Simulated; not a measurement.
**Single-point calculation of Pt**

Pt (Fm-3m, 1 atom in the cell), computed with DFT, r2SCAN, plane waves, PAW, no spin polarisation.

The structure derives from an entry of the Crystallography Open Database. Figures and captions count atoms from 1; the log counts them from 0 in places.

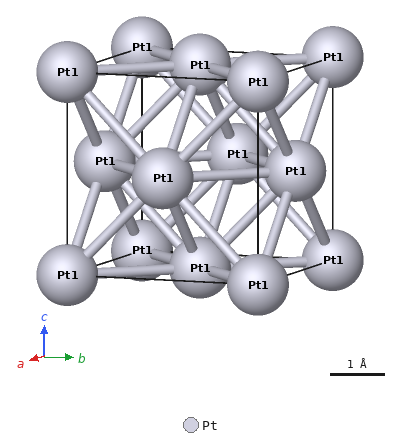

The structure as given in the input (ball-and-stick view of the cell 4 times as large as that of the calculation, set on its symmetry axes, seen slightly off an axis; atoms are numbered from 1 in the order of the input). Near neighbours in the crystal (not all of them lie inside the picture): Pt has 12 Pt at 2.69 Å.

Input file:
```yaml
crystal:
  lattice:
    - [0.0, 1.8994058947, 1.8994058947]
    - [1.8994058947, 0.0, 1.8994058947]
    - [1.8994058947, 1.8994058947, 0.0]
  atoms:
    - { symbol: Pt, position: [0.0, 0.0, 0.0] }
basis:
  ecutwfc: 500
kpoints:
  mp_grid: { grid: [18, 18, 18] }
hamiltonian:
  xc: r2scan
scf:
  occupations: { method: gaussian, width: 0.1 }
  lower_state_search: standard
output:
  forces: true
  eigenvalues: true
  stress: true
```

Launch command:
```bash
dft run input.yaml --threads 1 --pin off --max-ram 2560MiB --backend cpu --events-out ev --progress --plain --runs-dir out
```

Log:
```
Engine: dft, x86_64-unknown-linux-gnu
Pseudopotentials: kind: paw
Pseudopotential: Pt, paw, valence charge 18, recommended cutoff 500 eV (meta_gga), Pt.paw
Functional definition: r2SCAN
  parameter k0 = 0.174
  parameter k1 = 0.065
  parameter a1 = 4.9479
  exchange = r2scan_x(k0 = k0, k1 = k1, a1 = a1)
  correlation = r2scan_c
Crystal: 1 atoms, lattice volume = 13.705 Å³
Basis set: ecut = 500 eV, 331 PW (Γ), exchange–correlation on 80×80×80 points (64 copies of the dense FFT grid, shifted against one another)
Bands: 13, of which v1, the nominal top of the filled ones, is band 9 counted from 1 (8 counted from 0)
Symmetry: 48 space group operations
Space group: Fm-3m (ITA 225), of the structure as read, at distance tolerance 2.4e-5 Å
k-points: 195 of 5832
Non-local potential: Pt, projectors of the file, l = 0: 3, l = 1: 2, l = 2: 2, l = 3: 1
PAW form: soft (Blöchl's): semilocal exchange-correlation on the pseudo side does not see the compensation charge
PAW frozen core: Pt, regenerated for the run's functional (the file was generated under x = pbe(κ = 0.804, μ = 0.2195149727645171), c = pbe(β = 0.06672455060314922))
PAW one-centre angular grid: Pt, 590 points (default); XC on 160 Gauss nodes
Initial density: superposition of atomic densities (neutral atoms: chi_scale 0, normalization atom), corrected by the library's trained network
Initial wavefunctions: pseudopotential atomic-orbital guess
Functional: x = r2scan, c = r2scan; τ floored in thin density (d = 2e-4 eV/Å³)
SCF iter   1: F=-12536.604639 eV  HF=-12536.604147 eV  |F-HF|=4.92e-4  |Δ(HF+E_count)|=         —  Δρ=1.32e-2  dr2=1.72e-2  dr2_τ=1.76e-2  ethr=1.77e-3  ⟨swp⟩=5.0  Hψ=14949  notcnv=0
preconditioner: auto → none  [metal: Δε(μ)=0.015 eV  Ē_g=16.056 eV  σ=0.100 eV  W_gap=0.08  n_scr=0 (ndim 8)  ℏωp=31.7 eV  f_vac=0.000  D(μ)=1.75/eV (n_scr^D=26)]
SCF iter   2: F=-12536.611552 eV  HF=-12536.611086 eV  |F-HF|=4.65e-4  |Δ(HF+E_count)|=   6.94e-3  Δρ=4.69e-3  dr2=8.12e-4  dr2_τ=8.92e-4  ethr=9.56e-5  ⟨swp⟩=2.3  Hψ=6496  notcnv=0  defer=7
SCF iter   3: F=-12536.611641 eV  HF=-12536.611549 eV  |F-HF|=9.21e-5  |Δ(HF+E_count)|=   4.63e-4  Δρ=2.27e-3  dr2=2.05e-4  dr2_τ=1.78e-5  ethr=4.51e-6  ⟨swp⟩=2.1  Hψ=4215  notcnv=0  defer=7
SCF iter   4: F=-12536.611657 eV  HF=-12536.611660 eV  |F-HF|=2.25e-6  |Δ(HF+E_count)|=   1.11e-4  Δρ=2.26e-4  dr2=4.60e-6  dr2_τ=6.21e-7  ethr=1.14e-6  ⟨swp⟩=2.4  Hψ=4754  notcnv=0  defer=7
SCF iter   5: F=-12536.611663 eV  HF=-12536.611663 eV  |F-HF|=1.35e-7  |Δ(HF+E_count)|=   3.43e-6  Δρ=4.27e-5  dr2=8.86e-8  dr2_τ=1.65e-8  ethr=2.56e-8  ⟨swp⟩=2.1  Hψ=3775  notcnv=0  defer=7
SCF iter   6: F=-12536.611663 eV  HF=-12536.611663 eV  |F-HF|=1.71e-9  |Δ(HF+E_count)|=   1.72e-7  Δρ=1.08e-5  dr2=1.18e-8  dr2_τ=2.08e-9  ethr=4.92e-10  ⟨swp⟩=2.6  Hψ=9332  notcnv=0
SCF 1 converged in 6 iterations: F = -12536.611663 eV  dr2 = 1.18e-8
  greatest PAW one-centre occupation: 1.000 electrons in one spin orbital (limit 2), on the Pt atom at site 0 (counted from 0), in its partial waves of l = 0
```

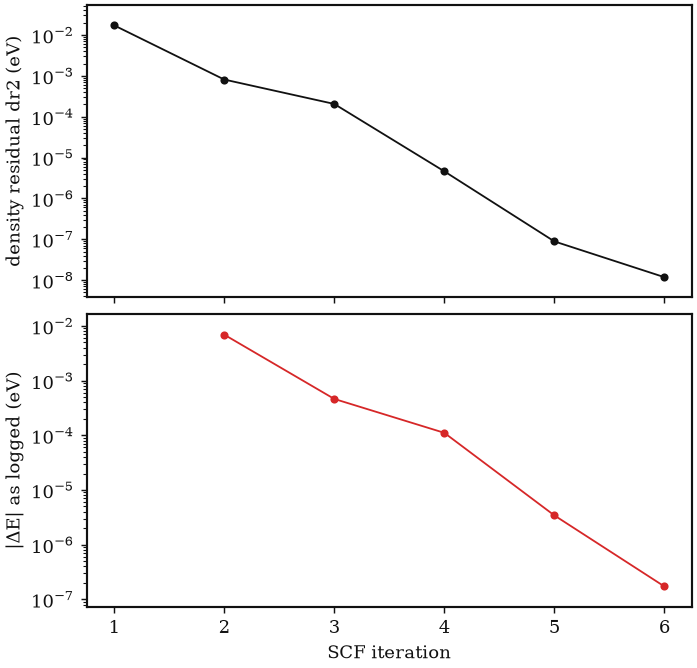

Convergence of the self-consistent field: density residual dr2 and size of the energy change against the SCF iteration. The residual falls at every step.

```
SCF converged after 6 iterations
Free energy (F): -12536.611663 eV
Harris-Foulkes:  -12536.611663 eV  (|F-HF|=1.71e-9)
Internal energy: -12536.602948 eV  (E = F + TS)
E sigma→0 (E₀):  -12536.607305 eV
Entropy (-TS):   -0.008716 eV (-8.716 meV/atom)
Fermi energy:    26.260737 eV
--- Per-component energies (eV) ---
  E_band       = -100.166344
  E_kinetic    = 642.757386
  E_local      = -1338.818591  (includes V_loc(G=0)·N_el)
  E_nonlocal   = 202.118538
  E_hartree    = 505.413046
  E_xc         = -252.062800
  E_vxc        = -340.365889  (∫ρ·V_xc dr)
  E_paw        = -9480.345438  (= ΣΔE_a)
  E_vpaw       = -298.361949  (= ΣTr[D̂ρ^β])
  E_aug_tail   = 0.000158  (compensation charges beyond the density's cutoff)
  E_vtau       = 21.682004  (kinetic-family band-sum trace: ∫τ·v_τ [+ j·A + Jᵃ·Aᵃ] dr)
  E_ewald      = -2815.433751
  E_core_change = -0.231494  (= ΣΔE_core)
  E_smearing   = -0.008716  (= −TS)
  E_closure    = 0.000000  (closes the sum)
  Σ components = -12536.611663   (vs F -12536.611663, Δ=0.00e0)
--- Forces (eV/Å), atoms counted from 1 ---
  atom   1  Pt    -0.00000000     0.00000000     0.00000000
  max |Σ_I F_I| component: 6.57e-32 eV/Å
--- Stress (GPa, compression-positive) ---
       39.974240       0.000000      -0.000000
       -0.000000      39.974240      -0.000000
        0.000000       0.000000      39.974240
  P = ⅓ Tr σ = 39.9742 GPa (399.742 kbar)
--- Band table (eV; the first three rows and the last of 195) ---
  k-point 0: bands = ["-74.7019", "-27.9983", "-27.9983", "-27.9983", "14.6334", "21.6743", "21.6743", "21.6743", "24.2181", "24.2181", "41.2706", "46.9922", "46.9922"]
  k-point 1: bands = ["-74.7000", "-28.0209", "-28.0014", "-28.0014", "14.7773", "21.6053", "21.7340", "21.7340", "24.1824", "24.1824", "41.5047", "46.3234", "47.2197"]
  k-point 2: bands = ["-74.6948", "-28.0859", "-28.0105", "-28.0105", "15.1936", "21.4299", "21.8897", "21.8897", "24.1063", "24.1063", "42.1486", "44.9067", "47.8839"]
  k-point 194: bands = ["-74.6214", "-28.5151", "-28.4430", "-28.2752", "19.3575", "20.2649", "21.3415", "23.8521", "26.8942", "34.5889", "34.7474", "36.2204", "39.8420"]
```

Results in brief:

```csv
quantity,value
outcome,converged
space group (tolerance 0.01 Å),Fm-3m (225)
electrons treated,18
free energy,−12536.6117 eV
Fermi energy,26.261 eV
gap on the k-point mesh,none (metallic)
pressure,39.97 GPa
largest force (length of the vector),under 0.001 eV/Å
hardware,"1 thread of AMD EPYC (Zen 5), 32 GiB of memory available, shared host"
wall time,1.4 s
peak memory,0.4 GiB
```

Notes:

Settings chosen away from the usual ones: scf.lower_state_search set to standard. Spin–orbit coupling is left out, which matters for Pt. The cell is under a pressure of 40 GPa at this level, so it is not at its equilibrium volume.
